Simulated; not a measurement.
**TiSiH₂ (quintet): RPA-PBE over a scan of the distance Ti1–Si2, def2-SVP**

Aim: run TiSiH₂ (quintet) with these functionals over a scan of the distance Ti1–Si2, and hold them against the top wave-function level at the same points.

The runs use an electronic-structure code, Gaussian basis; def2-SVP, all electrons in the functionals, frozen cores in the correlation of double hybrids and RPA.

Plan: RPA-PBE, at 2.040 Å; 2.251 Å; 2.493 Å; 2.708 Å; 3.046 Å; 3.417 Å; 4.070 Å; 4.717 Å; 5.599 Å; 6.886 Å; 8.593 Å.

12 further runs of the same task are left out: 1 for a mislabelled method, 10 that didn't finish, 1 set aside as unsound or not needed.

## (1) The system

The geometry derives from a PBE0/def2-TZVP stationary point (not a proven minimum). One bond is set to the value named and the two fragments are kept rigid.

4 atoms, charge 0, spin multiplicity 5.

Atoms are counted from 1 here; the program's logs count them from 0.

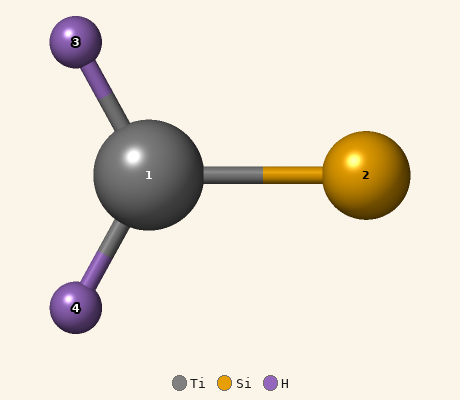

The geometry (titanium grey, silicon amber, hydrogen purple); atoms are numbered from 1 in the order of the file.

No dispersion term is added.

The geometry shown and the zero of energy belong to the point 2.493 Å. The yardstick, UCCSD(T), and other wave-function levels (R restricted, U unrestricted, valence and pair active spaces) come from earlier runs.

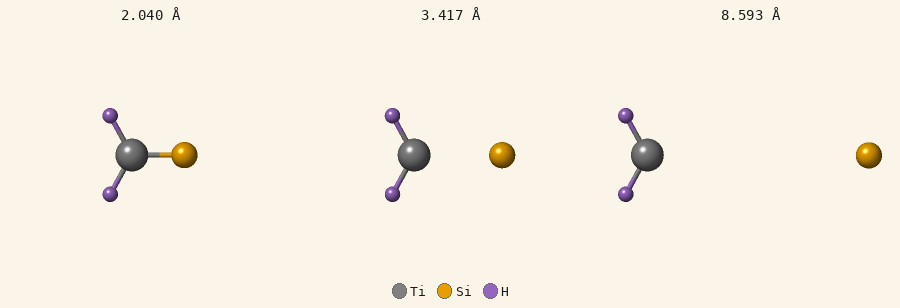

Three points of the scan; sticks are drawn by distance.

## (2) RPA-PBE, 2.040 Å

Input file in.yaml:

```yaml
crystal:
  periodic: [false, false, false]
  atoms:
    - {symbol: Ti, position_ang: [0.000000, 0.000000, 0.713189]}
    - {symbol: Si, position_ang: [0.000000, 0.000000, -1.326811]}
    - {symbol: H, position_ang: [0.000000, 1.527869, 1.550672]}
    - {symbol: H, position_ang: [0.000000, -1.527869, 1.550672]}
basis:
  gaussian: {orbitals: def2-SVP}
magnetization: {spin_polarized: true, initial_magnetization: 4}
hamiltonian: {xc: {name: PBE}}
correlation: {method: rpa, electrons: outside_noble_gas}
```

Command:

```
> dft run in.yaml --threads 1 --pin off --events-out ev --progress --plain --max-ram 2393MiB
```

What it wrote:

```text
Functional definition: PBE
  name "PBE"
  cite "Perdew, Burke & Ernzerhof, Phys. Rev. Lett. 77, 3865 (1996) doi:10.1103/PhysRevLett.77.3865"
  parent pbe
  parameter kappa = 0.804
  parameter beta = 0.06672455060314922
  exchange = pbe_x(kappa = kappa, mu = beta*pi^2/3)
  correlation = pbe_c(beta = beta)
622 factors; integrals over basis functions are off by at most 1.1e-3 eV
mean field evaluation 1: about -30982.0971 eV, gradient 5.9e1 eV
mean field evaluation 2: about -30982.0956 eV, gradient 5.9e1 eV
mean field evaluation 4: about -30996.2861 eV, gradient 3.0e1 eV
mean field evaluation 8: about -31003.4037 eV, gradient 8.5e-1 eV
mean field evaluation 16: about -31003.4095 eV, gradient 7.2e-5 eV
mean field evaluation 32: about -31003.0497 eV, gradient 7.9e-6 eV
mean field evaluation 64: about -31002.3511 eV, gradient 1.9e-3 eV
mean field evaluation 96: about -30999.5404 eV, gradient 1.2e1 eV
mean field evaluation 128: about -31003.2767 eV, gradient 2.5e0 eV
mean field evaluation 160: about -30991.1362 eV, gradient 2.2e1 eV
mean field -31003.40952659 eV, -1139.3542852364 hartree, gradient 8.6e-7 eV, S^2 6.010970; 12 other end points of the search recorded, 0 dependent functions left out
14 core orbitals not correlated: weight in the atoms' cores, before any rotation towards them, 0.997 or more for the frozen orbitals, at most 0.002 for the correlated occupied ones
reference -30968.25337550 eV, -1138.0623205136 hartree; 7, 3 occupied and 38, 42 virtual orbitals, 622 factors
Total energy: -30977.93854655 eV, -1138.4182439847 hartree
```

Run time: 12 s. Hardware: 1 thread of Intel Xeon 6975P-C, shared host.

From the report: ⟨S²⟩ of the determinant 6.011 (pure quintet: 6.00).

## (3) RPA-PBE, 2.251 Å

Input file in.yaml:

```yaml
crystal:
  periodic: [false, false, false]
  atoms:
    - {symbol: Ti, position_ang: [0.000000, 0.000000, 0.789194]}
    - {symbol: Si, position_ang: [0.000000, 0.000000, -1.461806]}
    - {symbol: H, position_ang: [0.000000, 1.527869, 1.626677]}
    - {symbol: H, position_ang: [0.000000, -1.527869, 1.626677]}
basis:
  gaussian: {orbitals: def2-SVP}
magnetization: {spin_polarized: true, initial_magnetization: 4}
hamiltonian: {xc: {name: PBE}}
correlation: {method: rpa, electrons: outside_noble_gas}
```

Launched as before.

What it wrote, cut to the lines that bear on the results:

```text
Functional definition: PBE
  name "PBE"
  cite "Perdew, Burke & Ernzerhof, Phys. Rev. Lett. 77, 3865 (1996) doi:10.1103/PhysRevLett.77.3865"
  parent pbe
[...]
622 factors; integrals over basis functions are off by at most 1.1e-3 eV
[...]
mean field -31004.41299807 eV, -1139.3911621330 hartree, gradient 4.0e-6 eV, S^2 6.012672; 15 other end points of the search recorded, 0 dependent functions left out
14 core orbitals not correlated: weight in the atoms' cores, before any rotation towards them, 0.999 or more for the frozen orbitals, at most 0.001 for the correlated occupied ones
reference -30969.55212512 eV, -1138.1100486816 hartree; 7, 3 occupied and 38, 42 virtual orbitals, 622 factors
Total energy: -30979.15352055 eV, -1138.4628934556 hartree
```

It took 13 s on 1 thread of Intel Xeon 6975P-C, shared host.

From the report: ⟨S²⟩ of the determinant 6.013 (pure quintet: 6.00).

## (4) RPA-PBE, 2.493 Å

Input file in.yaml:

```yaml
crystal:
  periodic: [false, false, false]
  atoms:
    - {symbol: Ti, position_ang: [0.000000, 0.000000, 0.876466]}
    - {symbol: Si, position_ang: [0.000000, 0.000000, -1.616810]}
    - {symbol: H, position_ang: [0.000000, 1.527869, 1.713949]}
    - {symbol: H, position_ang: [0.000000, -1.527869, 1.713949]}
basis:
  gaussian: {orbitals: def2-SVP}
magnetization: {spin_polarized: true, initial_magnetization: 4}
hamiltonian: {xc: {name: PBE}}
correlation: {method: rpa, electrons: outside_noble_gas}
```

Same command.

What it wrote, cut to the lines that bear on the results:

```text
Functional definition: PBE
  name "PBE"
  cite "Perdew, Burke & Ernzerhof, Phys. Rev. Lett. 77, 3865 (1996) doi:10.1103/PhysRevLett.77.3865"
  parent pbe
[...]
622 factors; integrals over basis functions are off by at most 1.0e-3 eV
[...]
mean field -31004.71257731 eV, -1139.4021714670 hartree, gradient 2.6e-6 eV, S^2 6.014129; 15 other end points of the search recorded, 0 dependent functions left out
14 core orbitals not correlated: weight in the atoms' cores, before any rotation towards them, 1.000 or more for the frozen orbitals, at most 0.000 for the correlated occupied ones
reference -30969.95530656 eV, -1138.1248653263 hartree; 7, 3 occupied and 38, 42 virtual orbitals, 622 factors
Total energy: -30979.59701019 eV, -1138.4791913995 hartree
```

It took 11 s on 1 thread of Intel Xeon 6975P-C, shared host.

From the report: ⟨S²⟩ of the determinant 6.014 (pure quintet: 6.00).

## (5) RPA-PBE, 2.708 Å

Input file in.yaml:

```yaml
crystal:
  periodic: [false, false, false]
  atoms:
    - {symbol: Ti, position_ang: [0.000000, 0.000000, 0.953813]}
    - {symbol: Si, position_ang: [0.000000, 0.000000, -1.754187]}
    - {symbol: H, position_ang: [0.000000, 1.527869, 1.791296]}
    - {symbol: H, position_ang: [0.000000, -1.527869, 1.791296]}
basis:
  gaussian: {orbitals: def2-SVP}
magnetization: {spin_polarized: true, initial_magnetization: 4}
hamiltonian: {xc: {name: PBE}}
correlation: {method: rpa, electrons: outside_noble_gas}
```

The command is unchanged.

What it wrote, cut to the lines that bear on the results:

```text
Functional definition: PBE
  name "PBE"
  cite "Perdew, Burke & Ernzerhof, Phys. Rev. Lett. 77, 3865 (1996) doi:10.1103/PhysRevLett.77.3865"
  parent pbe
[...]
622 factors; integrals over basis functions are off by at most 1.0e-3 eV
[...]
mean field -31004.60809903 eV, -1139.3983319611 hartree, gradient 2.0e-6 eV, S^2 6.015199; 13 other end points of the search recorded, 0 dependent functions left out
14 core orbitals not correlated: weight in the atoms' cores, before any rotation towards them, 1.000 or more for the frozen orbitals, at most 0.000 for the correlated occupied ones
reference -30969.81367146 eV, -1138.1196603326 hartree; 7, 3 occupied and 38, 42 virtual orbitals, 622 factors
Total energy: -30979.56260795 eV, -1138.4779271403 hartree
```

It took 12 s on 1 thread of Intel Xeon 6975P-C, shared host.

From the report: ⟨S²⟩ of the determinant 6.015 (pure quintet: 6.00).

From 2.493 Å: +3.3 kJ/mol.

## (6) RPA-PBE, 3.046 Å

Input file in.yaml:

```yaml
crystal:
  periodic: [false, false, false]
  atoms:
    - {symbol: Ti, position_ang: [0.000000, 0.000000, 1.075566]}
    - {symbol: Si, position_ang: [0.000000, 0.000000, -1.970434]}
    - {symbol: H, position_ang: [0.000000, 1.527869, 1.913049]}
    - {symbol: H, position_ang: [0.000000, -1.527869, 1.913049]}
basis:
  gaussian: {orbitals: def2-SVP}
magnetization: {spin_polarized: true, initial_magnetization: 4}
hamiltonian: {xc: {name: PBE}}
correlation: {method: rpa, electrons: outside_noble_gas}
```

The command is unchanged.

What it wrote, cut to the lines that bear on the results:

```text
Functional definition: PBE
  name "PBE"
  cite "Perdew, Burke & Ernzerhof, Phys. Rev. Lett. 77, 3865 (1996) doi:10.1103/PhysRevLett.77.3865"
  parent pbe
[...]
622 factors; integrals over basis functions are off by at most 1.0e-3 eV
[...]
mean field -31004.19373832 eV, -1139.3831044860 hartree, gradient 9.4e-7 eV, S^2 6.016490; 12 other end points of the search recorded, 0 dependent functions left out
14 core orbitals not correlated: weight in the atoms' cores, before any rotation towards them, 1.000 or more for the frozen orbitals, at most 0.000 for the correlated occupied ones
reference -30969.20712741 eV, -1138.0973702498 hartree; 7, 3 occupied and 38, 42 virtual orbitals, 622 factors
Total energy: -30979.21318148 eV, -1138.4650859546 hartree
```

Run time: 15 s. Hardware: 1 thread of Intel Xeon 6975P-C, shared host.

From the report: ⟨S²⟩ of the determinant 6.016 (pure quintet: 6.00).

From 2.493 Å: +37.0 kJ/mol.

## (7) RPA-PBE, 3.417 Å

Input file in.yaml:

```yaml
crystal:
  periodic: [false, false, false]
  atoms:
    - {symbol: Ti, position_ang: [0.000000, 0.000000, 1.209207]}
    - {symbol: Si, position_ang: [0.000000, 0.000000, -2.207793]}
    - {symbol: H, position_ang: [0.000000, 1.527869, 2.046690]}
    - {symbol: H, position_ang: [0.000000, -1.527869, 2.046690]}
basis:
  gaussian: {orbitals: def2-SVP}
magnetization: {spin_polarized: true, initial_magnetization: 4}
hamiltonian: {xc: {name: PBE}}
correlation: {method: rpa, electrons: outside_noble_gas}
```

Same command.

What it wrote, cut to the lines that bear on the results:

```text
Functional definition: PBE
  name "PBE"
  cite "Perdew, Burke & Ernzerhof, Phys. Rev. Lett. 77, 3865 (1996) doi:10.1103/PhysRevLett.77.3865"
  parent pbe
[...]
622 factors; integrals over basis functions are off by at most 1.0e-3 eV
[...]
mean field -31003.69783499 eV, -1139.3648803746 hartree, gradient 2.1e-6 eV, S^2 6.017290; 12 other end points of the search recorded, 0 dependent functions left out
14 core orbitals not correlated: weight in the atoms' cores, before any rotation towards them, 1.000 or more for the frozen orbitals, at most 0.000 for the correlated occupied ones
reference -30968.44185410 eV, -1138.0692469745 hartree; 7, 3 occupied and 38, 42 virtual orbitals, 622 factors
Total energy: -30978.79305450 eV, -1138.4496465728 hartree
```

Run time: 15 s. Hardware: 1 thread of Intel Xeon 6975P-C, shared host.

From the report: ⟨S²⟩ of the determinant 6.017 (pure quintet: 6.00).

From 2.493 Å: +77.6 kJ/mol.

## (8) RPA-PBE, 4.070 Å

Input file in.yaml:

```yaml
crystal:
  periodic: [false, false, false]
  atoms:
    - {symbol: Ti, position_ang: [0.000000, 0.000000, 1.444428]}
    - {symbol: Si, position_ang: [0.000000, 0.000000, -2.625572]}
    - {symbol: H, position_ang: [0.000000, 1.527869, 2.281911]}
    - {symbol: H, position_ang: [0.000000, -1.527869, 2.281911]}
basis:
  gaussian: {orbitals: def2-SVP}
magnetization: {spin_polarized: true, initial_magnetization: 4}
hamiltonian: {xc: {name: PBE}}
correlation: {method: rpa, electrons: outside_noble_gas}
```

Launched as before.

What it wrote, cut to the lines that bear on the results:

```text
Functional definition: PBE
  name "PBE"
  cite "Perdew, Burke & Ernzerhof, Phys. Rev. Lett. 77, 3865 (1996) doi:10.1103/PhysRevLett.77.3865"
  parent pbe
[...]
624 factors; integrals over basis functions are off by at most 1.0e-3 eV
[...]
mean field -31003.02658084 eV, -1139.3402122396 hartree, gradient 2.3e-6 eV, S^2 6.017613; 7 other end points of the search recorded, 0 dependent functions left out
14 core orbitals not correlated: weight in the atoms' cores, before any rotation towards them, 1.000 or more for the frozen orbitals, at most 0.000 for the correlated occupied ones
reference -30967.38100599 eV, -1138.0302615255 hartree; 7, 3 occupied and 38, 42 virtual orbitals, 624 factors
Total energy: -30978.31720838 eV, -1138.4321595505 hartree
```

It took 13 s on 1 thread of Intel Xeon 6975P-C, shared host.

From the report: ⟨S²⟩ of the determinant 6.018 (pure quintet: 6.00).

From 2.493 Å: +123.5 kJ/mol.

## (9) RPA-PBE, 4.717 Å

Input file in.yaml:

```yaml
crystal:
  periodic: [false, false, false]
  atoms:
    - {symbol: Ti, position_ang: [0.000000, 0.000000, 1.677488]}
    - {symbol: Si, position_ang: [0.000000, 0.000000, -3.039512]}
    - {symbol: H, position_ang: [0.000000, 1.527869, 2.514971]}
    - {symbol: H, position_ang: [0.000000, -1.527869, 2.514971]}
basis:
  gaussian: {orbitals: def2-SVP}
magnetization: {spin_polarized: true, initial_magnetization: 4}
hamiltonian: {xc: {name: PBE}}
correlation: {method: rpa, electrons: outside_noble_gas}
```

Launched as before.

What it wrote, cut to the lines that bear on the results:

```text
Functional definition: PBE
  name "PBE"
  cite "Perdew, Burke & Ernzerhof, Phys. Rev. Lett. 77, 3865 (1996) doi:10.1103/PhysRevLett.77.3865"
  parent pbe
[...]
624 factors; integrals over basis functions are off by at most 1.0e-3 eV
[...]
mean field -31002.66686743 eV, -1139.3269930157 hartree, gradient 5.0e-6 eV, S^2 6.018634; 8 other end points of the search recorded, 0 dependent functions left out
14 core orbitals not correlated: weight in the atoms' cores, before any rotation towards them, 1.000 or more for the frozen orbitals, at most 0.000 for the correlated occupied ones
reference -30968.56821095 eV, -1138.0738905031 hartree; 7, 3 occupied and 38, 42 virtual orbitals, 624 factors
Total energy: -30978.05544054 eV, -1138.4225397595 hartree
```

Wall time 20 s (1 thread of Intel Xeon 6975P-C, shared host).

From the report: ⟨S²⟩ of the determinant 6.019 (pure quintet: 6.00).

From 2.493 Å: +148.7 kJ/mol.

## (10) RPA-PBE, 5.599 Å

Input file in.yaml:

```yaml
crystal:
  periodic: [false, false, false]
  atoms:
    - {symbol: Ti, position_ang: [0.000000, 0.000000, 0.981009]}
    - {symbol: Si, position_ang: [0.000000, 0.000000, -4.617992]}
    - {symbol: H, position_ang: [0.000000, 1.527869, 1.818492]}
    - {symbol: H, position_ang: [0.000000, -1.527869, 1.818492]}
basis:
  gaussian: {orbitals: def2-SVP}
magnetization: {spin_polarized: true, initial_magnetization: 4}
hamiltonian: {xc: {name: PBE}}
correlation: {method: rpa, electrons: outside_noble_gas}
```

The command is unchanged.

What it wrote, cut to the lines that bear on the results:

```text
Functional definition: PBE
  name "PBE"
  cite "Perdew, Burke & Ernzerhof, Phys. Rev. Lett. 77, 3865 (1996) doi:10.1103/PhysRevLett.77.3865"
  parent pbe
[...]
624 factors; integrals over basis functions are off by at most 1.0e-3 eV
[...]
mean field -31002.51942807 eV, -1139.3215747193 hartree, gradient 1.5e-10 eV, S^2 6.019288; 17 other end points of the search recorded, 0 dependent functions left out
14 core orbitals not correlated: weight in the atoms' cores, before any rotation towards them, 1.000 or more for the frozen orbitals, at most 0.000 for the correlated occupied ones
reference -30969.35787551 eV, -1138.1029101401 hartree; 7, 3 occupied and 38, 42 virtual orbitals, 624 factors
Total energy: -30978.03582677 eV, -1138.4218189669 hartree
```

Run time: 47 s. Hardware: 1 thread of Intel Xeon 6975P-C, shared host.

From the report: ⟨S²⟩ of the determinant 6.019 (pure quintet: 6.00).

From 2.493 Å: +150.6 kJ/mol.

## (11) RPA-PBE, 6.886 Å

Input file in.yaml:

```yaml
crystal:
  periodic: [false, false, false]
  atoms:
    - {symbol: Ti, position_ang: [0.000000, 0.000000, 1.302759]}
    - {symbol: Si, position_ang: [0.000000, 0.000000, -5.583242]}
    - {symbol: H, position_ang: [0.000000, 1.527869, 2.140242]}
    - {symbol: H, position_ang: [0.000000, -1.527869, 2.140242]}
basis:
  gaussian: {orbitals: def2-SVP}
magnetization: {spin_polarized: true, initial_magnetization: 4}
hamiltonian: {xc: {name: PBE}}
correlation: {method: rpa, electrons: outside_noble_gas}
```

Launched as before.

What it wrote, cut to the lines that bear on the results:

```text
Functional definition: PBE
  name "PBE"
  cite "Perdew, Burke & Ernzerhof, Phys. Rev. Lett. 77, 3865 (1996) doi:10.1103/PhysRevLett.77.3865"
  parent pbe
[...]
624 factors; integrals over basis functions are off by at most 1.0e-3 eV
[...]
mean field -31002.47614108 eV, -1139.3199839516 hartree, gradient 1.7e-10 eV, S^2 6.019371; 19 other end points of the search recorded, 0 dependent functions left out
14 core orbitals not correlated: weight in the atoms' cores, before any rotation towards them, 1.000 or more for the frozen orbitals, at most 0.000 for the correlated occupied ones
reference -30969.57954521 eV, -1138.1110563514 hartree; 7, 3 occupied and 38, 42 virtual orbitals, 624 factors
Total energy: -30978.09486989 eV, -1138.4239887616 hartree
```

Wall time 84 s (1 thread of Intel Xeon 6975P-C, shared host).

From the report: ⟨S²⟩ of the determinant 6.019 (pure quintet: 6.00).

From 2.493 Å: +144.9 kJ/mol.

## (12) RPA-PBE, 8.593 Å

Input file in.yaml:

```yaml
crystal:
  periodic: [false, false, false]
  atoms:
    - {symbol: Ti, position_ang: [0.000000, 0.000000, 1.729508]}
    - {symbol: Si, position_ang: [0.000000, 0.000000, -6.863492]}
    - {symbol: H, position_ang: [0.000000, 1.527869, 2.566992]}
    - {symbol: H, position_ang: [0.000000, -1.527869, 2.566992]}
basis:
  gaussian: {orbitals: def2-SVP}
magnetization: {spin_polarized: true, initial_magnetization: 4}
hamiltonian: {xc: {name: PBE}}
correlation: {method: rpa, electrons: outside_noble_gas}
```

Same command.

What it wrote, cut to the lines that bear on the results:

```text
Functional definition: PBE
  name "PBE"
  cite "Perdew, Burke & Ernzerhof, Phys. Rev. Lett. 77, 3865 (1996) doi:10.1103/PhysRevLett.77.3865"
  parent pbe
[...]
624 factors; integrals over basis functions are off by at most 1.0e-3 eV
[...]
mean field -31002.46552130 eV, -1139.3195936818 hartree, gradient 2.0e-6 eV, S^2 6.019408; 13 other end points of the search recorded, 0 dependent functions left out
14 core orbitals not correlated: weight in the atoms' cores, before any rotation towards them, 1.000 or more for the frozen orbitals, at most 0.000 for the correlated occupied ones
reference -30969.66045226 eV, -1138.1140296307 hartree; 7, 3 occupied and 38, 42 virtual orbitals, 624 factors
Total energy: -30978.12998100 eV, -1138.4252790709 hartree
```

Wall time 51 s (1 thread of Intel Xeon 6975P-C, shared host).

From the report: ⟨S²⟩ of the determinant 6.019 (pure quintet: 6.00).

From 2.493 Å: +141.5 kJ/mol.

## (13) The comparison

No level is safe as a reference over these points; UCCSD(T) serves as a yardstick only. It comes from earlier runs at the same points. Energies in kJ/mol, counted from 2.493 Å; blanks weren't run or aren't comparable.

```tsv
level	2.040 Å	2.251 Å	2.493 Å	2.708 Å	3.046 Å	3.417 Å	4.070 Å	4.717 Å	5.599 Å	6.886 Å	8.593 Å
UCCSD(T)	150.9	37.0	0.0	9.9	56.8	113.8	149.1	152.4	155.0	156.6	157.3
RPA-PBE	160.0	42.8	0.0	3.3	37.0	77.6	123.5	148.7	150.6	144.9	141.5
```

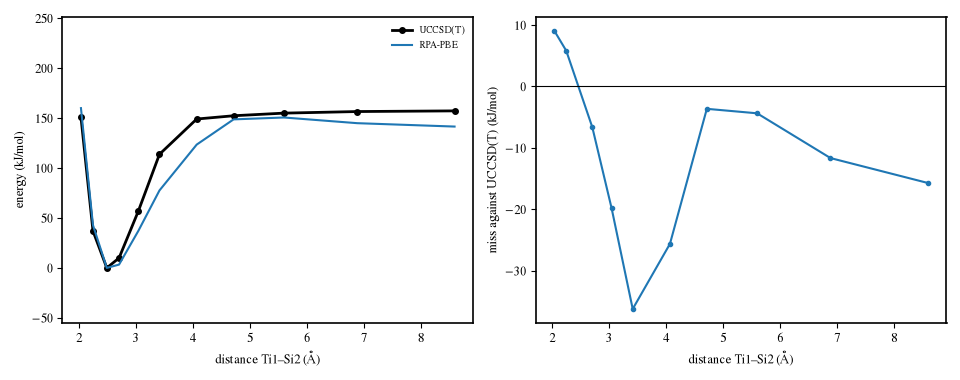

Left: the curves (the axis may cut off levels that run far away). Right: misses against UCCSD(T), in the same colours.

Largest miss and mean time a point (UCCSD(T) took 44 s a point; shared hosts):

```tsv
level	largest miss (kJ/mol)	where	time a point
RPA-PBE	-36.2	3.417 Å	26 s
```

## (14) Results

```
                  quantity                   value
span of the UCCSD(T) curve            157.3 kJ/mol
     largest miss, RPA-PBE  -36.2 kJ/mol (3.417 Å)
```

What this shows: RPA-PBE strays by up to 36.2 kJ/mol, at 3.417 Å. Functionals and the yardstick converge differently with the basis, so part of each miss in def2-SVP is the basis. The yardstick itself may be off where one determinant is a poor start.
